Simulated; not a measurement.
# LiF (Fm-3m): V_F, q = 0, part 2 of 2

Aim: the structure, spin and electronic states of V_F in LiF (Fm-3m) with charge 0. The model is a cell of 54 host atoms with 1 F taken out.

Plane-wave PAW DFT, PBEsol and HSE06; relaxation and single points of a defect supercell.

So far: The starting structure; Geometry, PBEsol.

### Step 3. Relaxing the atoms, HSE06

Level of this step: plane-wave PAW DFT, HSE06; relaxation of all atoms of a supercell; PAW set soft_1.

A change of functional changes the forces, most of all where a carrier localises, so the structure is relaxed again under HSE06.

The sampling is now the zone centre alone.

File q0_M1.hrelax/input.yaml:

```yaml
crystal:
  checkpoint: "../q0_M1.relax.run"
  host: checkpoint
basis:
  ecutwfc: 420
  xc_grid: 2
hamiltonian:
  xc: hse06
  pseudopotentials: { kind: paw, paw: { folder: soft_1 } }
kpoints:
  mp_grid: { grid: [1, 1, 1] }
magnetization:
  spin_polarized: true
  initial_magnetization: 1
  spin_locking: { lock_magnetization: hard }
scf:
  occupations: { method: fixed }
  max_iter: 60
output:
  forces: true
  charged_corrections:
    epsilon: 2.09
    static_epsilon: 9.46
    defect_position: [0.5, 0.5, 0.5]
relax:
  f_tol: 0.03
  max_steps: 40
  escape_saddle: false
checkpoint:
  read: "../q0_M1.relax.run"
  write: "../q0_M1.hrelax.run"
  compress: false
  write_wavefunctions: true
  write_every: 100000
```

The run is started by

```sh
> dft run input.yaml --threads 4 --pin off --max-ram 14131MiB --backend cpu --events-out ev --progress --plain --runs-dir out
```

Numbers of over 12 decimals in the logs are rounded to 6 here.

Output:

```text
[...]
Warning: checkpoint.read: hamiltonian.xc differs: saved pbesol, current hse06; the SCF iterates under this deck's functional from the saved state
crystal.checkpoint: the structure is that of <dir>, a `relax` run, at its step 4: its result, under pbesol at a charge of 0 e; 53 atoms read, 0 with a starting moment; this deck's functional is hse06; crystal.structure_sha256 for this input is
exact exchange: scf.exx.singularity resolves to wigner_seitz, which cuts the screened interaction at the faces of the exchange supercell's Wigner-Seitz cell, so that each pair interacts once, at the shortest of its separations (the periodic images that this [...]
[...]
davidson cushion auto → on  (no smearing: the cushion is to keep the highest requested band from converging to the state above it; pin scf.eigensolver.cushion to override)
Crystal: 53 atoms, lattice volume = 434.138 Å³
Basis set: ecut = 420 eV, 8441 PW (Γ), exchange–correlation on 120×120×120 points (8 copies of the dense FFT grid, shifted against one another)
Bands: 185, of which v1, the nominal top of the filled ones, is band 132 counted from 1 (131 counted from 0)
Symmetry: 1 space group operations
[...]
k-points: 1
[...]
Starting moments: Σ|m| = 1 μB on 53 of 53 sites; this step starts from the density that it was given
[...]
SCF iter   7: F=-26623.605333 eV  HF=-26623.605333 eV  |F-HF|=2.56e-8  |Δ(HF+E_count)|=   1.62e-6  Δρ=2.94e-6 (↑2.94e-6 ↓2.60e-6)  dr2=3.62e-8  dr2_m=1.56e-8  M=1.000 μB ∫|m|=1.014 μB  ethr=2.72e-10  ⟨swp⟩=5.0  Hψ=1177  notcnv=0
SCF 1 converged in 7 iterations: F = -26623.605333 eV  dr2 = 3.62e-8
[...]
Exchange kernel: α = 0.2500, screened, ω = 0.2079 Å⁻¹, Wigner–Seitz truncation, v(0) = 756.1773 eV·Å³, q-mesh 1×1×1, nearest image of the exchange supercell L = 8.50 Å, pair-density grid 36×36×36, without the augmentation charges, whose exchange is taken in [...]
Frozen-core exchange: fock
[...]
SCF iter   7: F=-26622.437425 eV  HF=-26622.437425 eV  |F-HF|=3.21e-8  |Δ(HF+E_count)|=   8.75e-6  Δρ=5.11e-6 (↑5.11e-6 ↓4.34e-6)  dr2=3.15e-7  dr2_m=1.61e-8  M=1.000 μB ∫|m|=1.017 μB  ethr=1.79e-8  ⟨swp⟩=4.0  Hψ=1046  notcnv=0
SCF 2 stopped early in 7 iterations: F = -26622.437425 eV  dr2 = 3.15e-7
  Residual-converged pass: ⟨swp⟩=2.5  Hψ=1024  notcnv=0  max |occ|·‖R‖ = 6.4e-6 eV (tolerance 6.7e-6 eV)  dr2=3.01e-7  dr2_m=1.62e-8  dr2_onsite=1.63e-8  max |Δocc| = 0.0e0
hybrid outer 1: dexx = +6.253e-2 eV, tail = 1.11e-4 eV
SCF iter   1: F=—  HF=-26622.439113 eV  |F-HF|=—  |Δ(HF+E_count)|=         —  Δρ=1.99e-5 (↑1.99e-5 ↓1.95e-5)  dr2=2.69e-6  dr2_m=1.83e-9  M=1.000 μB ∫|m|=1.017 μB  β_m=0.30  ethr=2.11e-7  ⟨swp⟩=3.0  Hψ=964  notcnv=0
[...]
SCF iter   4: F=-26622.439114 eV  HF=-26622.439114 eV  |F-HF|=5.97e-9  |Δ(HF+E_count)|=   1.12e-7  Δρ=1.87e-6 (↑1.87e-6 ↓1.78e-6)  dr2=2.09e-8  dr2_m=6.45e-11  M=1.000 μB ∫|m|=1.017 μB  ethr=1.18e-10  ⟨swp⟩=4.0  Hψ=1028  notcnv=0  defer=1
SCF 3 converged in 4 iterations: F = -26622.439114 eV  dr2 = 2.09e-8
[...]
hybrid outer 2: dexx = +9.532e-7 eV, tail = 6.98e-8 eV, Δε = 5.65e-4 eV (about 1.53e-5 eV left of the loop's levels), ΔF = 9.35e-4 eV/Å (tail 1.82e-4)
this state was not tested for a lower state beside it, because the functional holds exact exchange (a hybrid, or Hartree-Fock), whose exchange loop this test does not read (fock_operator); [...]
relax step   1: F+E_penalty+E_count = -26622.43911393 eV  Δ(F+E_penalty+E_count) = +0.000e0 eV  max|allowed force component| = 2.309e-2 eV/Å  Δτ_max = 0.0000 Å  (18 SCF iters, accepted)
hybrid SCF converged: 2 outer / 11 inner (+7 warm-up), last move |dexx| = 9.53e-7 eV, tail = 6.98e-8 eV
Magnetization: 1.0000 μB (132.0000 up, 131.0000 down)
Absolute magnetization: 1.0166 μB (∫|ρ↑−ρ↓|, with the PAW one-centre terms)
[...]
Per-site moments (μB) at R_I (Å): [(3.4685100902286524e-5, 0.824813), (7.517352024141278e-5, 0.825618), (0.000484432, 0.822921), [... 50 left out ...]
Free energy (F): -26622.439114 eV
[...]
Internal energy: -26622.439114 eV  (E = F + TS)
E sigma→0 (E₀):  -26622.439114 eV
Fermi energy:    6.120674 (↑ 6.120674, ↓ -0.837384) eV
[...]
--- Forces (eV/Å), atoms counted from 1 ---
  atom   1  Li    -0.00361434    -0.00079161    -0.00210986
  atom   2  F     -0.00529575    -0.00391874     0.00535203
  [... 7 atoms left out ...]
  atom  10  F      0.00141708     0.00359254    -0.00087256
  [... 1 atom left out ...]
  atom  12  F      0.00237199    -0.00021814    -0.00015457
  [... 15 atoms left out ...]
  atom  28  Li     0.00309455    -0.00378214    -0.01833151
  atom  29  F     -0.00458693    -0.00417310    -0.00964332
  [... 2 atoms left out ...]
  atom  32  Li     0.00320225    -0.01369719     0.00287819
  atom  33  F     -0.00179922    -0.00376214    -0.00303777
  atom  34  Li     0.01569247     0.00041616    -0.00202545
  [... 9 atoms left out ...]
  atom  44  Li    -0.02308510    -0.00130510     0.00256967
  [... 1 atom left out ...]
  atom  46  Li     0.00390651     0.01977994     0.00086050
  [... 3 atoms left out ...]
  atom  50  Li     0.00760683    -0.00233760     0.01952749
  [... 3 atoms left out ...]
  max |Σ_I F_I| component: 8.44e-6 eV/Å
--- Band table (eV) ---
[...]
guard bands above this table: 17 of the run's 185 bands. The solve was not asked for them (output.publish_guard_bands: true or output.eigenvalues: true publishes all)
--- Relaxed structure (1 steps of the walk, 1 accepted, 0 SCFs on fresh bases) ---
  F+E_penalty+E_count = -26622.43911393 eV   max|allowed force component| = 2.309e-2 eV/Å
  atoms:
    - { symbol: Li, position: [0.000187, 6.510153409042919e-5, -0.000175] }
    - { symbol: F, position: [0.166760, 0.166382, 0.166420] }
    [... 7 atoms left out ...]
    - { symbol: F, position: [0.166058, 0.499937, 0.499576] }
    [... 1 atom left out ...]
    - { symbol: F, position: [0.166205, 0.499783, 0.833847] }
    [... 15 atoms left out ...]
    - { symbol: Li, position: [0.330109, 0.329401, 0.669966] }
    - { symbol: F, position: [0.500453, 0.500031, 0.833923] }
    [... 2 atoms left out ...]
    - { symbol: Li, position: [0.329726, 0.670229, 0.329204] }
    - { symbol: F, position: [0.500348, 0.834038, 0.499684] }
    - { symbol: Li, position: [0.329924, 0.670330, 0.669935] }
    [... 9 atoms left out ...]
    - { symbol: Li, position: [0.670349, 0.329617, 0.329538] }
    [... 1 atom left out ...]
    - { symbol: Li, position: [0.670696, 0.329537, 0.669896] }
    [... 3 atoms left out ...]
    - { symbol: Li, position: [0.671075, 0.669878, 0.329077] }
    [... 3 atoms left out ...]
```

Wall time 65 s (4 threads of Arm Neoverse V1, shared host); peak memory 1.2 GiB; 4 min of CPU time.

Hardly anything moved in the relaxation; the energy changed by under 0.2 meV an atom.

The largest force component ends at 0.0231 eV/Å, within the tolerance of 0.03 eV/Å.

### Step 4. Single point

Exact exchange opens the gap and lessens the self-interaction that spreads bound carriers; this run is a single point that starts from the saved hybrid relaxation. This run also reports how far each state near the gap is spread, and the spin density at the nuclei.

File q0_M1.hyb/input.yaml:

```yaml
crystal:
  checkpoint: "../q0_M1.hrelax.run"
  host: checkpoint
basis:
  ecutwfc: 420
  xc_grid: 2
hamiltonian:
  xc: hse06
  pseudopotentials: { kind: paw, paw: { folder: soft_1 } }
kpoints:
  mp_grid: { grid: [1, 1, 1] }
magnetization:
  spin_polarized: true
  initial_magnetization: 1
  spin_locking: { lock_magnetization: hard }
scf:
  occupations: { method: fixed }
  max_iter: 60
output:
  forces: true
  charged_corrections:
    epsilon: 2.09
    static_epsilon: 9.46
    defect_position: [0.5, 0.5, 0.5]
  eigenvalues: true
  eigenstates: { localisation: true }
  populations: true
  efg: {}
  write_density: true
  write_potential: true
  volumetric_format: npy
checkpoint:
  read: "../q0_M1.hrelax.run"
  write: "../q0_M1.hyb.run"
  compress: false
  write_wavefunctions: false
  write_every: 100000
```

Output:

```text
[...]
Crystal: 53 atoms, lattice volume = 434.138 Å³
Basis set: ecut = 420 eV, 8441 PW (Γ), exchange–correlation on 120×120×120 points (8 copies of the dense FFT grid, shifted against one another)
Bands: 185, of which v1, the nominal top of the filled ones, is band 132 counted from 1 (131 counted from 0)
Symmetry: 1 space group operations
[...]
k-points: 1
[...]
Stability of the state it starts from, as read at its close in the collinear treatment: not read, because the functional holds exact exchange (a hybrid, or Hartree-Fock), whose exchange loop this test does not read (fock_operator); its run was given moments
[...]
Frozen-core exchange: fock
[...]
atom  46  Li V_zz =    -0.015592   η = 0.0862   by run symmetry: allowed
[...]
atom  50  Li V_zz =    -0.015363   η = 0.1236   by run symmetry: allowed
[...]
--- Band table (eV) ---
[...]
--- Löwdin populations: 53 sites ---
  site symbol       q [e]    m [muB]
     0     Li      2.2096     0.0026
     1      F      7.7432     0.0001
  [... 7 atoms left out ...]
     9      F      7.7448     0.0082
  [... 1 atom left out ...]
    11      F      7.7448     0.0082
  [... 15 atoms left out ...]
    27     Li      2.2879     0.1042
    28      F      7.7448     0.0082
  [... 2 atoms left out ...]
    31     Li      2.2877     0.1039
    32      F      7.7448     0.0082
    33     Li      2.2879     0.1042
  [... 9 atoms left out ...]
    43     Li      2.2884     0.1047
  [... 1 atom left out ...]
    45     Li      2.2881     0.1045
  [... 3 atoms left out ...]
    49     Li      2.2881     0.1044
  [... 3 atoms left out ...]
  spilling = 0.005693 (of n_electrons = 263.000000)
[key lines of the parts left out:]
Magnetization: 1.0000 μB (132.0000 up, 131.0000 down)
Free energy (F): -26622.439114 eV
Fermi energy:    6.120679 (↑ 6.120679, ↓ -0.837350) eV
```

It took 58 s on 4 threads; peak memory 1.1 GiB.

Under HSE06 at the zone centre alone the largest force component on this structure is 0.02 eV/Å.

States next to the filling edge at the first k-point, on the run's own zero (eigenstates.tsv). The participation number counts the atoms that a state is spread over, of 53; bands count from 0.

```csv
spin,band,energy (eV),occupation,participation,largest share on,share
down,125,-0.975,1.00,17.1,F26,0.09
down,126,-0.975,1.00,15.9,F33,0.09
down,127,-0.975,1.00,17.5,F16,0.09
down,128,-0.838,1.00,26.6,F2,0.05
down,129,-0.838,1.00,26.8,F8,0.05
down,130,-0.837,1.00,26.7,F20,0.05
down,131,8.651,0.00,10.8,Li44,0.12
down,132,11.086,0.00,47.8,Li1,0.04
down,133,12.188,0.00,38.0,Li32,0.05
down,134,12.190,0.00,39.7,Li50,0.04
down,135,12.191,0.00,38.6,Li44,0.05
up,126,-0.988,1.00,14.5,F8,0.12
up,127,-0.987,1.00,14.2,F35,0.14
up,128,-0.843,1.00,26.2,F2,0.05
up,129,-0.843,1.00,26.5,F8,0.05
up,130,-0.843,1.00,26.3,F20,0.05
up,131,6.121,1.00,9.2,Li44,0.13
up,132,11.017,0.00,49.0,Li1,0.03
up,133,11.951,0.00,27.0,Li32,0.08
up,134,11.953,0.00,27.1,Li50,0.08
up,135,11.954,0.00,25.7,Li34,0.10
up,136,12.375,0.00,33.8,F20,0.05
```

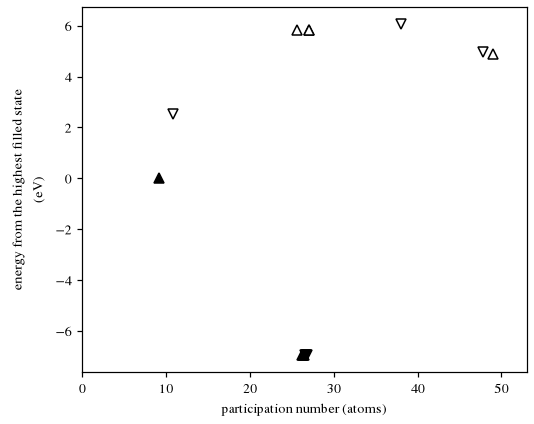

States next to the filling edge at the first k-point: energy against spread. Filled marks are occupied, open marks empty; triangles up and down are the spins.

Under HSE06 at the zone centre alone, the highest filled state is spin up, spread over 9 of 53 atoms, and the lowest empty one, 2.53 eV above it, is spin down, spread over 11 of 53 atoms.

Löwdin populations of the atoms near the centre, and their excess over far atoms of the same element, which can also hold differences between inequivalent host sites (the log counts sites from 0):

```csv
atom,distance from the centre (Å),electrons,excess
Li34,2.04,2.288,0.077
Li28,2.05,2.288,0.077
Li46,2.05,2.288,0.077
Li44,2.05,2.288,0.078
Li50,2.05,2.288,0.077
Li32,2.05,2.288,0.077
F12,2.84,7.745,0.001
F33,2.84,7.745,0.001
```

The largest moments in the atoms' spheres: Li44 0.02, Li46 0.02, Li50 0.02, Li28 0.02, Li34 0.02, Li32 0.02 μB.

Isotropic hyperfine couplings from the contact spin densities (Fermi contact term with core polarisation, no dipolar part), the largest:

```csv
atom,isotope,distance from the centre (Å),contact spin density (e/Å³),A (MHz)
F39,19F,2.84,0.243,151.6
F33,19F,2.84,0.243,151.3
F26,19F,2.84,0.243,151.2
F12,19F,2.84,0.242,151.0
F31,19F,2.84,0.242,151.0
F24,19F,2.84,0.242,150.9
F43,19F,2.85,0.242,150.8
F10,19F,2.84,0.242,150.7
F29,19F,2.84,0.242,150.7
F16,19F,2.84,0.241,150.4
```

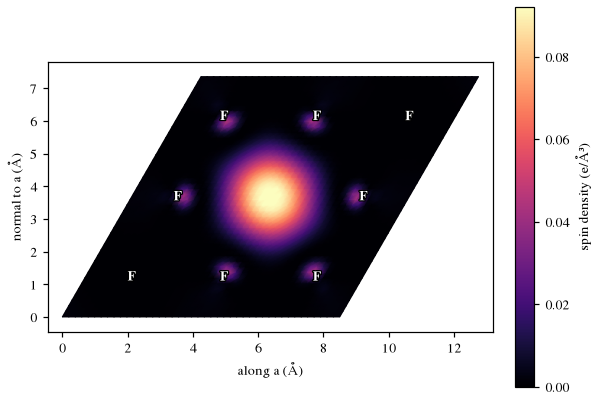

Spin density in the ac plane at fractional y = 0.500, through the centre, with atoms of F within 0.45 Å of it.

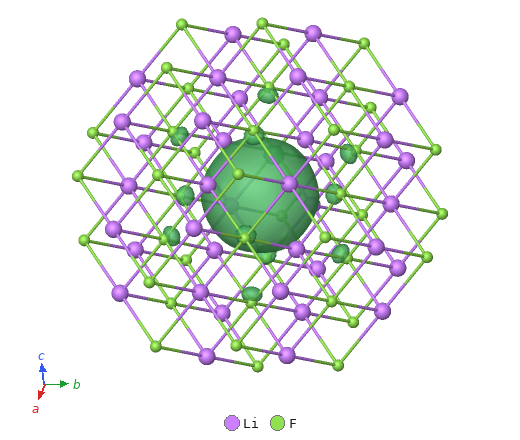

Surface of spin density = 0.02 e/Å³, which holds about 70 % of the integral of its size. Atoms within 5.5 Å of the centre are drawn.

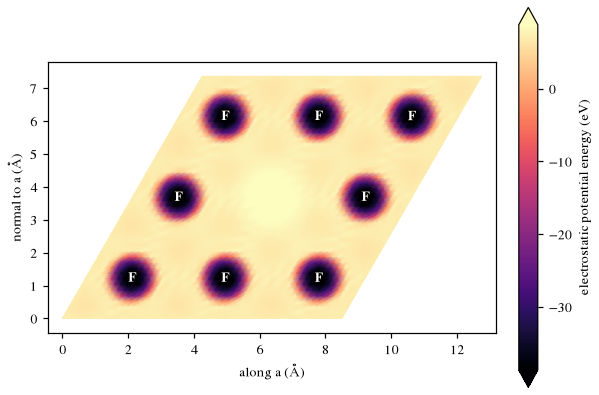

Electrostatic potential energy in the ac plane at fractional y = 0.500, through the centre, with atoms of F within 0.45 Å of it. With pseudopotentials it is smooth inside the atoms' cores, unlike the true potential.

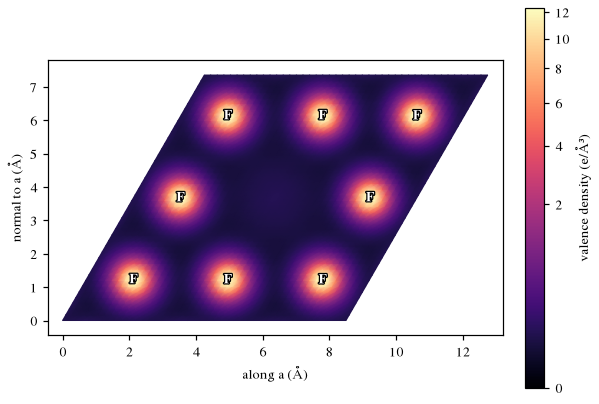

Valence density in the ac plane at fractional y = 0.500, through the centre, with atoms of F within 0.45 Å of it. It is the smooth field of the valence electrons, not physical close to the nuclei. The colour scale is stretched toward low values.

### Step 5. Single point

Exact exchange opens the gap and lessens the self-interaction that spreads bound carriers; this run is a single point that starts from the saved hybrid relaxation.

The sampling is now one point at (¼, ¼, ¼).

File q0_M1.hybq/input.yaml:

```yaml
crystal:
  checkpoint: "../q0_M1.hrelax.run"
  host: checkpoint
basis:
  ecutwfc: 420
  xc_grid: 2
hamiltonian:
  xc: hse06
  pseudopotentials: { kind: paw, paw: { folder: soft_1 } }
kpoints:
  mp_grid: { grid: [1, 1, 1], shift: [0.25, 0.25, 0.25] }
magnetization:
  spin_polarized: true
  initial_magnetization: 1
  spin_locking: { lock_magnetization: hard }
scf:
  occupations: { method: fixed }
  max_iter: 60
output:
  forces: true
  charged_corrections:
    epsilon: 2.09
    static_epsilon: 9.46
    defect_position: [0.5, 0.5, 0.5]
  eigenvalues: true
checkpoint:
  read: "../q0_M1.hrelax.run"
  write: "../q0_M1.hybq.run"
  compress: false
  write_wavefunctions: false
  write_every: 100000
```

Output:

```text
[...]
Warning: kpoints.mp_grid.shift: disabling space-group detection — at a shift other than 0 and half a step a hybrid functional's run that is held to the crystal's symmetry can end above its lowest state, and by default nothing tells of it, so the full k-mesh [...]
[...]
Crystal: 53 atoms, lattice volume = 434.138 Å³
Basis set: ecut = 420 eV, 8441 PW (Γ), exchange–correlation on 120×120×120 points (8 copies of the dense FFT grid, shifted against one another)
Bands: 185, of which v1, the nominal top of the filled ones, is band 132 counted from 1 (131 counted from 0)
Symmetry: 1 space group operations
k-points: 1
[...]
Frozen-core exchange: fock
[...]
SCF iter   5: F=-26622.599856 eV  HF=-26622.599855 eV  |F-HF|=5.84e-7  |Δ(HF+E_count)|=   6.90e-5  Δρ=4.19e-5 (↑4.19e-5 ↓3.97e-5)  dr2=5.49e-6  dr2_m=3.39e-6  M=1.000 μB ∫|m|=1.017 μB  ethr=6.26e-8  ⟨swp⟩=3.0  Hψ=860  notcnv=0
[...]
E sigma→0 (E₀):  -26622.602334 eV
Fermi energy:    6.189897 (↑ 6.189897, ↓ -0.862936) eV
[...]
--- Forces (eV/Å), atoms counted from 1 ---
  atom   1  Li    -0.00361892    -0.00079289    -0.00209286
  atom   2  F     -0.00491438    -0.00348740     0.00590008
  [... 7 atoms left out ...]
  atom  10  F     -0.00241258     0.00062258    -0.00384035
  [... 1 atom left out ...]
  atom  12  F      0.00655375    -0.00028733    -0.00425037
  [... 15 atoms left out ...]
  atom  28  Li     0.00126892    -0.00557360    -0.00100130
  atom  29  F     -0.00160967    -0.00120468    -0.00581221
  [... 2 atoms left out ...]
  atom  32  Li     0.00139078     0.00361397     0.00111344
  atom  33  F      0.00118382     0.00007680    -0.00002608
  atom  34  Li    -0.00161611     0.00222329    -0.00021948
  [... 9 atoms left out ...]
  atom  44  Li    -0.00569963    -0.00311677     0.00078678
  [... 1 atom left out ...]
  atom  46  Li     0.00571042     0.00241518     0.00266609
  [... 3 atoms left out ...]
  atom  50  Li     0.00943852    -0.00057696     0.00218328
  [... 3 atoms left out ...]
  max |Σ_I F_I| component: 1.03e-5 eV/Å
--- Band table (eV) ---
[...]
[key lines of the parts left out:]
Magnetization: 1.0000 μB (132.0000 up, 131.0000 down)
Free energy (F): -26622.602334 eV
```

It took 2.9 min on 4 threads; peak memory 1.9 GiB.

Under HSE06 at one point at (¼, ¼, ¼) the largest force component on this structure is 0.01 eV/Å. Filled and empty levels lie 2.57 eV apart, against 1.76 eV under PBEsol at the same k-points.

The largest moments in the atoms' spheres: Li44 0.02, Li46 0.02, Li50 0.02, Li28 0.02, Li34 0.02, Li32 0.02 μB.

From the caveats of place-levels on the HSE06 run of this state at one point at (¼, ¼, ¼), each cut to its opening words:

- charge 0 (1 μB): its alignment with the host at atomic sites is doubtful: the cell is too small to show whether the defect's potential has decayed: take a larger one
- charge 0 (1 μB): flagged: stability check not made

### Step 6. Outcome

```
charge                                                                 : 0
total moment                                                           : 1.00 μB, locked in the input
energy gained in the first finished relaxation of this state as set up : 0.36 eV, from the randomly displaced start
largest displacement from the ideal sites (PBEsol)                     : 0.05 Å
atoms nearest to the centre (PBEsol)                                   : Li 2.04, Li 2.05, Li 2.05, Li 2.05, Li 2.05, Li 2.05 Å
highest filled state at the first k-point                              : spin up, spread over 9 of 53 atoms
lowest empty state at the first k-point                                : 2.53 eV above it, spin down, spread over 11 of 53 atoms
largest moment in an atom's sphere                                     : 0.02 μB on Li44, 2.0 Å from the centre; 5 others come within a tenth of that
largest contact hyperfine coupling                                     : 152 MHz (19F, F39)
largest moment in an atom's sphere                                     : 0.02 μB on Li44, 2.0 Å from the centre; 5 others come within a tenth of that
```

**Reading.** At charge 0 the cell relaxes by 0.36 eV from its start (a figure that depends in part on that start) in its first finished relaxation; after the last one (PBEsol) atoms stand up to 0.05 Å from the ideal sites; at the first k-point the highest filled state is spread over 9 of 53 atoms and the lowest empty one lies 2.53 eV above it. place-levels (HSE06) holds charge 0 at 1 μB, and puts (+1/0) at 7.62 eV and (0/−1) at 9.15 eV above the valence top, with a gap of 11.55 eV. The energy fell by 0.357 eV from the randomly displaced start; against the sites as typed, Li32 ends farthest off, by 0.05 Å, once the mean shift is taken out. The forces under HSE06 were under the tolerance (0.03 eV/Å) from the start, so no atom moved. Limits: one k-point off the zone centre stands for the whole zone; the images are only 8.5 Å apart.

[Logs are printed without paths, hosts, clocks, repeated set-up lines and the standing remarks that a program may print on its own settings, such as how far it seeks lower states.]

[Hosts, paths, dates, database ids (printed as entryN), source tags and the programs' standing remarks are cut or masked in the printed files.]

[A defect's name tells the site on which it was built; relaxed atoms can leave that site.]

[For some hosts the program warned that the k-mesh of the response run may be too coarse for force constants and the static dielectric constant; such warnings are not shown here.]
